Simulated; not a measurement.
# Cu: single-point calculation

System: Cu (7 atoms in the cell).
Method: DFT PBE, scalar-relativistic, plane waves, PAW, no spin polarisation.

The structure derives from an entry of the Crystallography Open Database. It belongs to a series of runs on one base structure; here: band edges of the strained film's bulk. Figures and captions count atoms from 1; the log counts them from 0 in places.

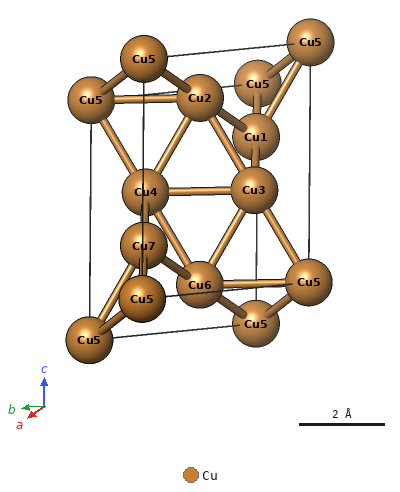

Figure 1. The structure (ball-and-stick view of the reduced cell, seen at an oblique angle; atoms are numbered from 1 in the order of the input).

Key numbers:

```tsv
quantity	value
outcome	converged
space group (tolerance 0.01 Å)	C2/m (12)
electrons treated	133
free energy	−46376.1960 eV
Fermi energy	16.899 eV
gap on the k-point mesh	none (metallic)
pressure	2.72 GPa
largest force (length of the vector)	under 0.001 eV/Å
hardware	8 threads of Intel Xeon (Sapphire Rapids), 32 GiB of memory available, shared host
wall time	7.5 s (CPU time 56 s)
peak memory	1.6 GiB
```

Input:
```yaml
crystal:
  lattice:
    - [6.6990092309, -2.1067e-05, -0.0269605109]
    - [-3.3495228601, 5.8015626064, 0.0044135801]
    - [-1.4440753099, 0.2729400433, 2.1210213115]
  atoms:
    - { symbol: Cu, position: [0.1428571429, 0.7142857143, 0.0] }
    - { symbol: Cu, position: [0.5714285714, 0.8571428571, 0.0] }
    - { symbol: Cu, position: [0.2857142857, 0.4285714286, 0.0] }
    - { symbol: Cu, position: [0.7142857143, 0.5714285714, 0.0] }
    - { symbol: Cu, position: [0.0, 0.0, 0.0] }
    - { symbol: Cu, position: [0.4285714286, 0.1428571429, 0.0] }
    - { symbol: Cu, position: [0.8571428571, 0.2857142857, 0.0] }
basis:
  ecutwfc: 420
kpoints:
  mp_grid: { grid: [6, 6, 16] }
hamiltonian:
  xc: pbe
scf:
  occupations: { method: gaussian, width: 0.1 }
output:
  forces: true
  stress: true
  eigenvalues: true
```

Launched with:
```bash
dft run input.yaml --threads 8 --pin off --max-ram 20480MiB --backend cpu --events-out ev --progress --plain --runs-dir out
```

Output:
```
Engine: dft, x86_64-unknown-linux-gnu
Pseudopotentials: kind: paw
Pseudopotential: Cu, paw, valence charge 19, recommended cutoff 420 eV (normal), Cu.paw
Functional definition: PBE
  parameter kappa = 0.804
  parameter beta = 0.06672455060314922
  exchange = pbe_x(kappa = kappa, mu = beta*pi^2/3)
  correlation = pbe_c(beta = beta)
Crystal: 7 atoms, lattice volume = 82.223 Å³
Basis set: ecut = 420 eV, 1633 PW (Γ), exchange–correlation on 90×90×36 points (8 copies of the dense FFT grid, shifted against one another)
Bands: 80, of which v1, the nominal top of the filled ones, is band 67 counted from 1 (66 counted from 0)
Symmetry: 14 space group operations
Space group: P-1 (ITA 2), of the structure as read, at distance tolerance 4.3e-5 Å
k-points: 292 of 576
Non-local potential: Cu, projectors of the file, l = 0: 3, l = 1: 2, l = 2: 3, l = 3: 1
PAW form: soft (Blöchl's): semilocal exchange-correlation on the pseudo side does not see the compensation charge
PAW one-centre angular grid: Cu, 590 points (default); XC on 64 Gauss nodes
Initial density: superposition of atomic densities (neutral atoms: chi_scale 0, normalization atom), corrected by the library's trained network
Initial wavefunctions: pseudopotential atomic-orbital guess
Functional: x = pbe(κ = 0.804, μ = 0.2195149727645171), c = pbe(β = 0.06672455060314922)
SCF iter   1: F=—  HF=-46376.195353 eV  |F-HF|=—  |Δ(HF+E_count)|=         —  Δρ=1.11e-3  dr2=4.65e-4  ethr=1.77e-3  ⟨swp⟩=5.0  Hψ=75640  notcnv=0  defer=758
preconditioner: auto → Kerker (q_TF=auto, 2.956 Å⁻¹)  [metal: Δε(μ)=0.018 eV  Ē_g=10.341 eV  σ=0.100 eV  W_gap=0.10  n_scr=32 (ndim 8)  ℏωp=35.9 eV  f_vac=0.000  D(μ)=2.19/eV (n_scr^D=12)]
SCF iter   2: F=—  HF=-46376.195907 eV  |F-HF|=—  |Δ(HF+E_count)|=   5.54e-4  Δρ=5.18e-4  dr2=9.49e-5  ethr=3.50e-7  ⟨swp⟩=2.8  Hψ=51785  notcnv=0  defer=822
SCF iter   3: F=—  HF=-46376.196006 eV  |F-HF|=—  |Δ(HF+E_count)|=   9.89e-5  Δρ=2.14e-4  dr2=2.57e-5  ethr=7.14e-8  ⟨swp⟩=2.1  Hψ=31865  notcnv=0  defer=822
SCF iter   4: F=—  HF=-46376.196007 eV  |F-HF|=—  |Δ(HF+E_count)|=   1.14e-6  Δρ=4.93e-5  dr2=1.13e-6  ethr=1.93e-8  ⟨swp⟩=2.0  Hψ=30022  notcnv=0  defer=822
SCF iter   5: F=—  HF=-46376.196008 eV  |F-HF|=—  |Δ(HF+E_count)|=   5.76e-7  Δρ=1.58e-5  dr2=1.25e-7  ethr=8.47e-10  ⟨swp⟩=2.0  Hψ=32586  notcnv=0  defer=822
SCF iter   6: F=-46376.196008 eV  HF=-46376.196008 eV  |F-HF|=8.13e-9  |Δ(HF+E_count)|=   1.90e-8  Δρ=2.01e-6  dr2=9.31e-10  ethr=7.52e-11  ⟨swp⟩=7.7  Hψ=93278  notcnv=0
SCF 1 converged in 6 iterations: F = -46376.196008 eV  dr2 = 9.31e-10
  greatest PAW one-centre occupation: 1.000 electrons in one spin orbital (limit 2), on the Cu atom at site 6 (counted from 0), in its partial waves of l = 0
SCF converged after 6 iterations
Free energy (F): -46376.196008 eV
Harris-Foulkes:  -46376.196008 eV  (|F-HF|=8.13e-9)
Internal energy: -46376.185024 eV  (E = F + TS)
E sigma→0 (E₀):  -46376.190516 eV
Entropy (-TS):   -0.010984 eV (-1.569 meV/atom)
Fermi energy:    16.899130 eV
--- Per-component energies (eV) ---
  E_band       = -2501.559322
  E_kinetic    = 2100.256469
  E_local      = -28285.782748  (includes V_loc(G=0)·N_el)
  E_nonlocal   = 2727.888516
  E_hartree    = 12463.441478
  E_xc         = -627.514200
  E_vxc        = -809.843233  (∫ρ·V_xc dr)
  E_paw        = -11639.150329  (= ΣΔE_a)
  E_vpaw       = -3160.964261  (= ΣTr[D̂ρ^β])
  E_aug_tail   = 0.001942  (compensation charges beyond the density's cutoff)
  E_ewald      = -23115.326151
  E_smearing   = -0.010984  (= −TS)
  E_closure    = 0.000000  (closes the sum)
  Σ components = -46376.196008   (vs F -46376.196008, Δ=0.00e0)
--- Forces (eV/Å), atoms counted from 1 ---
  atom   1  Cu     0.00000000     0.00000000     0.00000000
  atom   2  Cu     0.00000000     0.00000000     0.00000000
  atom   3  Cu     0.00000000     0.00000000     0.00000000
  atom   4  Cu    -0.00000000    -0.00000000     0.00000000
  atom   5  Cu     0.00000000    -0.00000000    -0.00000000
  atom   6  Cu     0.00000000     0.00000000    -0.00000000
  atom   7  Cu    -0.00000000    -0.00000000     0.00000000
  max |Σ_I F_I| component: 3.80e-26 eV/Å
--- Stress (GPa, compression-positive) ---
        3.923657       0.159338       0.001006
        0.159338       4.248905      -0.005031
        0.001005      -0.005032      -0.000013
  P = ⅓ Tr σ = 2.7242 GPa (27.242 kbar)
--- Band table (eV; the first three rows and the last of 292) ---
  k-point 0: bands = ["-95.7020", "-95.6894", "-95.6894", "-95.6878", "-95.6878", "-95.6861", "-95.6861", "-53.1094", "-53.1094", "-53.1000", "-53.1000", "-53.0975", "-53.0975", "-53.0545", "-53.0545", "-53.0443", "-53.0443", "-53.0416", "-53.0416", "-53.0397", "-53.0397", "-53.0301", "-53.0301", "-53.0212", "-53.0212", "-53.0152", "-53.0135", "-53.0084", "7.4334", "11.3830", "11.3830", "11.8230", "11.8230", "12.0405", "12.0405", "12.8169", "12.8169", "13.5147", "13.5147", "13.5238", "13.5238", "13.7822", "13.8450", "13.8450", "13.8570", "13.8570", "13.9047", "13.9088", "14.0939", "14.0939", "14.1032", "14.1032", "14.2157", "14.2157", "14.6980", "14.7267", "14.7342", "14.7342", "14.7413", "14.7413", "15.2721", "15.2721", "15.3001", "15.3001", "15.7884", "15.7884", "16.0286", "16.0286", "16.3797", "16.3797", "24.2451", "24.2451", "26.1543", "26.1543", "27.6766", "27.6766", "29.8002", "29.8002", "31.5125", "31.5125"]
  k-point 1: bands = ["-95.7015", "-95.6893", "-95.6891", "-95.6887", "-95.6873", "-95.6867", "-95.6850", "-53.1102", "-53.1059", "-53.1029", "-53.1020", "-53.0961", "-53.0939", "-53.0590", "-53.0509", "-53.0477", "-53.0457", "-53.0448", "-53.0414", "-53.0392", "-53.0369", "-53.0352", "-53.0249", "-53.0232", "-53.0223", "-53.0164", "-53.0141", "-53.0116", "7.5718", "11.4065", "11.4901", "11.5620", "11.8556", "12.1564", "12.2043", "12.7575", "12.9313", "13.3431", "13.3788", "13.6110", "13.6180", "13.7492", "13.7560", "13.7826", "13.8552", "13.8657", "13.9263", "13.9298", "13.9726", "14.0303", "14.0389", "14.2636", "14.2640", "14.3002", "14.6705", "14.6719", "14.6921", "14.7198", "14.9215", "14.9585", "15.0533", "15.1241", "15.2581", "15.2967", "15.7485", "15.7569", "15.8374", "15.9908", "16.7834", "17.2145", "23.7360", "24.9715", "25.1630", "27.3314", "27.3510", "28.2507", "28.2643", "29.8167", "30.9894", "31.0766"]
  k-point 2: bands = ["-95.7001", "-95.6892", "-95.6888", "-95.6884", "-95.6884", "-95.6856", "-95.6841", "-53.1080", "-53.1056", "-53.1034", "-53.1009", "-53.0932", "-53.0928", "-53.0638", "-53.0544", "-53.0500", "-53.0497", "-53.0489", "-53.0412", "-53.0401", "-53.0394", "-53.0315", "-53.0285", "-53.0260", "-53.0248", "-53.0223", "-53.0163", "-53.0151", "7.9810", "11.4104", "11.5405", "11.6520", "11.7177", "12.3563", "12.5173", "12.7699", "13.0764", "13.1707", "13.2247", "13.5514", "13.5606", "13.6128", "13.6850", "13.7490", "13.7739", "13.8213", "13.8436", "13.9778", "13.9817", "14.0850", "14.1094", "14.1635", "14.4438", "14.5815", "14.6628", "14.6749", "14.6875", "14.7113", "14.7910", "14.8038", "14.9862", "15.2037", "15.2311", "15.3178", "15.7722", "15.8706", "15.8815", "15.8927", "17.8599", "18.4349", "23.4346", "24.3878", "25.9146", "26.8976", "26.9496", "27.8871", "28.6744", "28.9043", "29.6817", "29.7256"]
  k-point 291: bands = ["-95.6886", "-95.6886", "-95.6857", "-95.6857", "-95.6846", "-95.6846", "-95.6831", "-53.1188", "-53.1116", "-53.1116", "-53.0961", "-53.0961", "-53.0895", "-53.0895", "-53.0694", "-53.0694", "-53.0569", "-53.0568", "-53.0568", "-53.0526", "-53.0526", "-53.0506", "-53.0476", "-53.0476", "-53.0324", "-53.0324", "-53.0322", "-53.0322", "11.9734", "12.0364", "12.0364", "12.3930", "12.3930", "12.4454", "12.4728", "12.4728", "12.8118", "12.8118", "13.4032", "13.4032", "13.4295", "13.4295", "13.6084", "13.6084", "13.9074", "13.9074", "14.0485", "14.0485", "14.1793", "14.1793", "14.2966", "14.2966", "14.8498", "14.8498", "14.9755", "14.9755", "15.2319", "15.2319", "15.2654", "15.2962", "15.2962", "15.4291", "15.4469", "16.5255", "16.5255", "18.3341", "18.3384", "18.3384", "19.0312", "19.0312", "21.3444", "21.3444", "24.0373", "24.0389", "24.0389", "24.0391", "24.0391", "26.6746", "26.6746", "29.5846"]
```

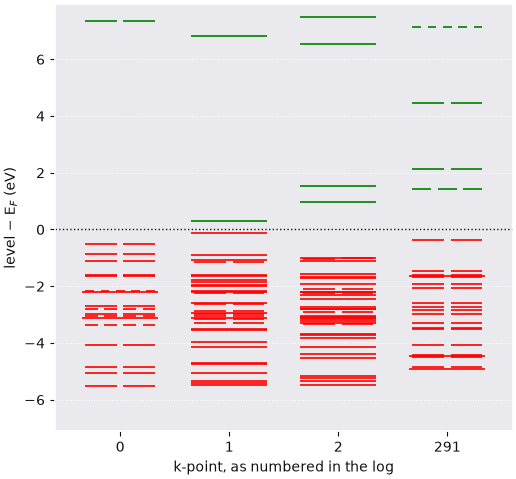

Figure 2. Kohn–Sham levels near the Fermi level (dotted) at the few k-points that the log prints; levels within 0.02 eV of each other stand side by side. The system is metallic on the full mesh.
